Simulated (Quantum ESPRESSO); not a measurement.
# KCl (Fm-3m): thermal conductivity from displaced supercells

Wanted: κ(T) of KCl with its sensitivity to mesh, solver and scattering.

Experimental results on record:
- thermal conductivity 7.1 W/m/K near room temperature (given in “Combining the AFLOW GIBBS and Elastic Libraries to efficiently and robustly screen thermo-mechanical properties of solids”, 2017, arXiv:1611.05714)
- thermal conductivity 7.1 W/m/K near room temperature (given in “Predicting the lattice thermal conductivity of solids by solving the Boltzmann transport equation: AFLOW - AAPL an automated, accurate and efficient framework”, 2017, arXiv:1611.05481)

Main program and level: Quantum ESPRESSO 7.5; DFT PBE, scalar-relativistic, plane waves, GBRV ultrasoft pseudopotentials.

### 1. The starting structure

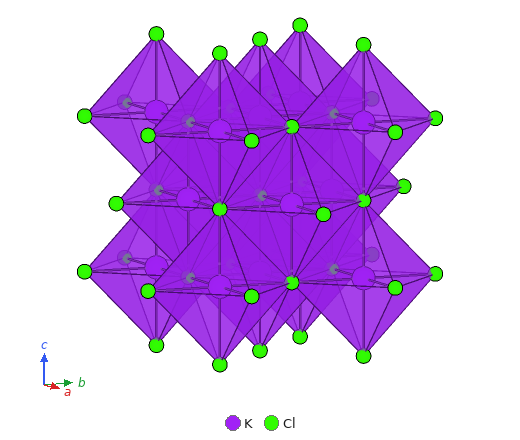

The cell as given, slightly off an axis (potassium purple, chlorine green). This picture shows the conventional cell, with its axes. Some periodic images of atoms are drawn too.

### 2. Probe on a coarse mesh

Before spending time, one coarse run tells the gap and the pressure of the starting cell.

probe.in

```
 &control
    calculation='scf',
    prefix='x',
    outdir='./tmp',
    pseudo_dir='./pseudo',
    tprnfor=.true.,
    tstress=.true.,
    verbosity='high',
 /
 &system
    ibrav=0,
    nat=2,
    ntyp=2,
    ecutwfc=40.0,
    ecutrho=240.0,
    occupations='smearing',
    smearing='gaussian',
    degauss=0.01,
 /
 &electrons
    conv_thr=1.0d-07,
    mixing_beta=0.7,
    electron_maxstep=100,
 /
ATOMIC_SPECIES
 K      39.0983  K.upf
 Cl     35.4500  Cl.upf
CELL_PARAMETERS angstrom
     0.000000000    3.146470000    3.146470000
     3.146470000    0.000000000    3.146470000
     3.146470000    3.146470000    0.000000000
ATOMIC_POSITIONS crystal
 K      0.000000000   0.000000000   0.000000000
 Cl     0.500000000   0.500000000   0.500000000
K_POINTS automatic
 6 6 6 0 0 0
```

The run is started by

```bash
$ OMP_NUM_THREADS=1 mpirun -n 8 pw.x -nk 8 -in probe.in > probe.out
```

The program printed:

```text
Program PWSCF v.7.5

     This program is part of the open-source Quantum ESPRESSO suite
     for quantum simulation of materials; please cite
         "P. Giannozzi et al., J. Phys.:Condens. Matter 21 395502 (2009);
         "P. Giannozzi et al., J. Phys.:Condens. Matter 29 465901 (2017);
         "P. Giannozzi et al., J. Chem. Phys. 152 154105 (2020);
     in publications or presentations arising from this work. More details at

     Message from routine setup:
     using ibrav=0 with symmetry is DISCOURAGED, use correct ibrav instead

     G-vector sticks info
     --------------------
     sticks:   dense  smooth     PW     G-vecs:    dense   smooth      PW
     Sum        1159     769    241                26469    14331    2421

     Using Slab Decomposition

     bravais-lattice index     =            0
     lattice parameter (alat)  =       8.4089  a.u.
     unit-cell volume          =     420.4336 (a.u.)^3
     number of atoms/cell      =            2
     number of atomic types    =            2
     number of electrons       =        16.00
     number of Kohn-Sham states=           12
     kinetic-energy cutoff     =      40.0000  Ry
     charge density cutoff     =     240.0000  Ry
     scf convergence threshold =      1.0E-07
     mixing beta               =       0.7000
     number of iterations used =            8  plain     mixing
     Exchange-correlation=  SLA  PW   PBX  PBC
                           (   1   4   3   4   0   0   0)

     celldm(1)=   8.408867  celldm(2)=   0.000000  celldm(3)=   0.000000
     celldm(4)=   0.000000  celldm(5)=   0.000000  celldm(6)=   0.000000

     crystal axes: (cart. coord. in units of alat)
               a(1) = (   0.000000   0.707107   0.707107 )
               a(2) = (   0.707107   0.000000   0.707107 )
               a(3) = (   0.707107   0.707107   0.000000 )

     reciprocal axes: (cart. coord. in units 2 pi/alat)
               b(1) = ( -0.707107  0.707107  0.707107 )
               b(2) = (  0.707107 -0.707107  0.707107 )
               b(3) = (  0.707107  0.707107 -0.707107 )

     PseudoPot. # 1 for K  read from file:
     ./pseudo/K.upf
     Pseudo is Ultrasoft + core correction, Zval =  9.0
     Using radial grid of  841 points,  6 beta functions with:
                l(1) =   0
                l(2) =   0
                l(3) =   1
                l(4) =   1
                l(5) =   2
                l(6) =   2
     Q(r) pseudized with  6 coefficients,  rinner =    1.500   1.500   1.500
                                                       1.500   1.500

     PseudoPot. # 2 for Cl read from file:
     ./pseudo/Cl.upf
     Pseudo is Ultrasoft + core correction, Zval =  7.0
     Using radial grid of  909 points,  6 beta functions with:
                l(1) =   0
                l(2) =   0
                l(3) =   1
                l(4) =   1
                l(5) =   2
                l(6) =   2
     Q(r) pseudized with  8 coefficients,  rinner =    1.300   1.300   1.300
                                                       1.300   1.300

     atomic species   valence    mass     pseudopotential
     K                 9.00    39.09830     K ( 1.00)
     Cl                7.00    35.45000     Cl( 1.00)

     48 Sym. Ops., with inversion, found

                                    s                        frac. trans.

      isym =  1     identity

 cryst.   s( 1) = (     1          0          0      )
                  (     0          1          0      )
                  (     0          0          1      )

 cart.    s( 1) = (  1.0000000 -0.0000000  0.0000000 )
                  ( -0.0000000  1.0000000  0.0000000 )
                  ( -0.0000000  0.0000000  1.0000000 )

      isym =  2     180 deg rotation - cart. axis [0,0,1]

 cryst.   s( 2) = (     0          1         -1      )
                  (     1          0         -1      )
                  (     0          0         -1      )

 cart.    s( 2) = ( -1.0000000  0.0000000  0.0000000 )
                  (  0.0000000 -1.0000000  0.0000000 )
                  (  0.0000000 -0.0000000  1.0000000 )

      isym =  3     180 deg rotation - cart. axis [0,1,0]

 cryst.   s( 3) = (     0         -1          1      )
                  (     0         -1          0      )
                  (     1         -1          0      )

 cart.    s( 3) = ( -1.0000000 -0.0000000 -0.0000000 )
                  (  0.0000000  1.0000000 -0.0000000 )
                  (  0.0000000  0.0000000 -1.0000000 )

      isym =  4     180 deg rotation - cart. axis [1,0,0]

 cryst.   s( 4) = (    -1          0          0      )
                  (    -1          0          1      )
                  (    -1          1          0      )

 cart.    s( 4) = (  1.0000000  0.0000000 -0.0000000 )
                  ( -0.0000000 -1.0000000 -0.0000000 )
                  ( -0.0000000 -0.0000000 -1.0000000 )

      isym =  5     180 deg rotation - cart. axis [1,1,0]

 cryst.   s( 5) = (    -1          0          1      )
[...]
cart.    s( 5) = ( -0.0000000  1.0000000 -0.0000000 )
[...]
isym =  6     180 deg rotation - cart. axis [1,-1,0]

 cryst.   s( 6) = (     0         -1          0      )
[...]
cart.    s( 6) = (  0.0000000 -1.0000000 -0.0000000 )
[...]
isym =  7      90 deg rotation - cart. axis [0,0,-1]

 cryst.   s( 7) = (     0          1          0      )
[...]
cart.    s( 7) = (  0.0000000  1.0000000  0.0000000 )
[...]
isym =  8      90 deg rotation - cart. axis [0,0,1]

 cryst.   s( 8) = (     1          0         -1      )
[...]
cart.    s( 8) = ( -0.0000000 -1.0000000  0.0000000 )
[...]
isym =  9     180 deg rotation - cart. axis [1,0,1]

 cryst.   s( 9) = (    -1          1          0      )
[...]
cart.    s( 9) = (  0.0000000  0.0000000  1.0000000 )
[...]
isym = 10     180 deg rotation - cart. axis [-1,0,1]

 cryst.   s(10) = (     0          0         -1      )
[...]
cart.    s(10) = ( -0.0000000  0.0000000 -1.0000000 )
[...]
isym = 11      90 deg rotation - cart. axis [0,1,0]

 cryst.   s(11) = (     0          0          1      )
[...]
cart.    s(11) = ( -0.0000000 -0.0000000  1.0000000 )
[...]
isym = 12      90 deg rotation - cart. axis [0,-1,0]

 cryst.   s(12) = (     1         -1          0      )
[...]
1.0000   1.0000   1.0000   1.0000   1.0000   1.0000   1.0000   1.0000
     0.0000   0.0000   0.0000   0.0000

          k = 0.2357 0.0000-0.0000 (  1800 PWs)   bands (ev):

   -26.3011 -11.2647  -9.7712  -9.7712  -9.6844   0.4895   0.8294   0.8294
     6.8570   8.6228   9.9683   9.9685

     occupation numbers
     1.0000   1.0000   1.0000   1.0000   1.0000   1.0000   1.0000   1.0000
     0.0000   0.0000   0.0000   0.0000

          k = 0.3536 0.1179-0.1179 (  1804 PWs)   bands (ev):

   -26.2967 -11.3028  -9.7805  -9.7785  -9.6403   0.1958   0.6722   0.7195
     7.8409   8.4681  10.6914  10.8223

     occupation numbers
     1.0000   1.0000   1.0000   1.0000   1.0000   1.0000   1.0000   1.0000
     0.0000   0.0000   0.0000   0.0000

          k =-0.2357-0.4714 0.4714 (  1787 PWs)   bands (ev):

   -26.2932 -11.3425  -9.7933  -9.7782  -9.5882   0.0009   0.5248   0.5995
     8.5456   9.2349  11.1713  11.4624

     occupation numbers
     1.0000   1.0000   1.0000   1.0000   1.0000   1.0000   1.0000   1.0000
     0.0000   0.0000   0.0000   0.0000

          k =-0.1179-0.3536 0.3536 (  1800 PWs)   bands (ev):

   -26.2940 -11.3467  -9.8032  -9.7674  -9.5759   0.0230   0.5754   0.5841
     8.4973   9.1771  10.8178  10.9572

     occupation numbers
     1.0000   1.0000   1.0000   1.0000   1.0000   1.0000   1.0000   1.0000
     0.0000   0.0000   0.0000   0.0000

          k = 0.0000-0.2357 0.2357 (  1817 PWs)   bands (ev):

[...]
occupation numbers
[...]
k = 0.4714 0.0000-0.0000 (  1768 PWs)   bands (ev):

[...]
occupation numbers
[...]
k =-0.1179-0.5893 0.5893 (  1785 PWs)   bands (ev):

[...]
occupation numbers
[...]
k =-0.0000-0.4714 0.4714 (  1790 PWs)   bands (ev):

[...]
occupation numbers
[...]
k =-0.7071 0.0000 0.0000 (  1772 PWs)   bands (ev):

   -26.2909 -11.1193  -9.8988  -9.8125  -9.8125   0.2433   0.6761   0.6761
     7.4318   9.2391  10.9672  11.1019

     occupation numbers
     1.0000   1.0000   1.0000   1.0000   1.0000   1.0000   1.0000   1.0000
     0.0000   0.0000   0.0000   0.0000

          k =-0.2357-0.4714 0.7071 (  1806 PWs)   bands (ev):

   -26.2933 -11.2807  -9.8186  -9.7926  -9.6493   0.1463   0.5841   0.5984
     8.4164   8.7259  10.7929  11.5530

     occupation numbers
     1.0000   1.0000   1.0000   1.0000   1.0000   1.0000   1.0000   1.0000
     0.0000   0.0000   0.0000   0.0000

          k =-0.1179-0.3536 0.5893 (  1792 PWs)   bands (ev):

   -26.2916 -11.2680  -9.8339  -9.8154  -9.6430   0.1881   0.4618   0.5451
     8.8489   9.0897  10.6242  10.9075

     occupation numbers
     1.0000   1.0000   1.0000   1.0000   1.0000   1.0000   1.0000   1.0000
     0.0000   0.0000   0.0000   0.0000

          k =-0.7071 0.2357 0.0000 (  1786 PWs)   bands (ev):

   -26.2908 -11.1928  -9.8770  -9.8341  -9.7032   0.3287   0.4767   0.5416
     8.1532   9.8201   9.9655  11.0548

     occupation numbers
     1.0000   1.0000   1.0000   1.0000   1.0000   1.0000   1.0000   1.0000
     0.0000   0.0000   0.0000   0.0000

     the Fermi energy is     2.7689 ev

!    total energy              =     -90.56874138 Ry
     estimated scf accuracy    <          1.0E-08 Ry
     smearing contrib. (-TS)   =      -0.00000000 Ry
     internal energy E=F+TS    =     -90.56874138 Ry

     The total energy is F=E-TS. E is the sum of the following terms:
     one-electron contribution =     -30.29109504 Ry
     hartree contribution      =      19.99063447 Ry
     xc contribution           =     -18.60140075 Ry
     ewald contribution        =     -61.66688006 Ry

     convergence has been achieved in   7 iterations

     negative rho (up, down):  1.455E-02 0.000E+00

     Forces acting on atoms (cartesian axes, Ry/au):

     atom    1 type  1   force =     0.00000000    0.00000000   -0.00000000
     atom    2 type  2   force =     0.00000000    0.00000000   -0.00000000
     The non-local contrib.  to forces
     atom    1 type  1   force =     0.00000000    0.00000000    0.00000000
     atom    2 type  2   force =     0.00000000   -0.00000000    0.00000000
     The ionic contribution  to forces
     atom    1 type  1   force =     0.00000000    0.00000000    0.00000000
     atom    2 type  2   force =     0.00000000   -0.00000000    0.00000000
     The local contribution  to forces
     atom    1 type  1   force =     0.00000000    0.00000000   -0.00000000
     atom    2 type  2   force =    -0.00000000   -0.00000000   -0.00000000
     The core correction contribution to forces
     atom    1 type  1   force =     0.00000000   -0.00000000    0.00000000
     atom    2 type  2   force =    -0.00000000    0.00000000   -0.00000000
     The Hubbard contrib.    to forces
     atom    1 type  1   force =     0.00000000    0.00000000    0.00000000
     atom    2 type  2   force =     0.00000000    0.00000000    0.00000000
     The SCF correction term to forces
     atom    1 type  1   force =     0.00000000   -0.00000000   -0.00000000
     atom    2 type  2   force =     0.00000000   -0.00000000   -0.00000000

     Total force =     0.000000     Total SCF correction =     0.000000

     Computing stress (Cartesian axis) and pressure

     negative rho (up, down):  1.455E-02 0.000E+00
          total   stress  (Ry/bohr**3)                   (kbar)     P=        1.07
   0.00000725  -0.00000000  -0.00000000            1.07       -0.00       -0.00
  -0.00000000   0.00000725  -0.00000000           -0.00        1.07       -0.00
  -0.00000000  -0.00000000   0.00000725           -0.00       -0.00        1.07

     kinetic stress (kbar)   6949.09     -0.00      0.00
                               -0.00   6949.09      0.00
                                0.00      0.00   6949.09

     local   stress (kbar)  -5097.04     -0.00      0.00
                               -0.00  -5097.04      0.00
                                0.00      0.00  -5097.04

     nonloc. stress (kbar)   4816.59      0.00      0.00
                                0.00   4816.59      0.00
                                0.00      0.00   4816.59

     hartree stress (kbar)   2331.50      0.00      0.00
                                0.00   2331.50      0.00
                                0.00      0.00   2331.50

     exc-cor stress (kbar)   -346.87     -0.00      0.00
                               -0.00   -346.87     -0.00
                                0.00     -0.00   -346.87

     corecor stress (kbar)  -1460.02     -0.00     -0.00
                               -0.00  -1460.02     -0.00
                               -0.00     -0.00  -1460.02

     ewald   stress (kbar)  -7192.19      0.00      0.00
                                0.00  -7192.19      0.00
                                0.00      0.00  -7192.19

     hubbard stress (kbar)      0.00      0.00      0.00
                                0.00      0.00      0.00
                                0.00      0.00      0.00

     DFT-D   stress (kbar)      0.00      0.00      0.00
[...]
XDM     stress (kbar)      0.00      0.00      0.00
[...]
dft-nl  stress (kbar)      0.00      0.00      0.00
                                0.00      0.00      0.00
                                0.00      0.00      0.00

     TS-vdW  stress (kbar)      0.00      0.00      0.00
                                0.00      0.00      0.00
                                0.00      0.00      0.00

     MDB     stress (kbar)      0.00      0.00      0.00
                                0.00      0.00      0.00
                                0.00      0.00      0.00

     3D-RISM stress (kbar)      0.00      0.00      0.00
                                0.00      0.00      0.00
                                0.00      0.00      0.00

     Writing all to output data dir ./tmp/x.save/ :
     XML data file, charge density, pseudopotentials, collected wavefunctions

   JOB DONE.
```

It took 3 s on 8 MPI ranks of Arm Neoverse V1, shared host.

Numbers from this step:

| Property | Result |
| --- | --- |
| volume per atom | 31.15 Å³ |
| pressure | 0.1070 GPa |
| gap on the k-mesh | 5.188 eV |

The start is under 0.11 GPa at this level and looks like an insulator or semiconductor on this mesh.

(Part 1 of 5 ends here.)

[Logs are printed without paths, hosts, clocks, repeated set-up lines and the standing remarks that a program may print on its own settings, such as how far it seeks lower states.]

[Hosts, paths, dates, database ids (printed as entryN), source tags and the programs' standing remarks are cut or masked in the printed files.]

[A step with changed settings may run another functional than the one named; its input shows which.]

[Of the runs on displaced cells, only some may be shown.]
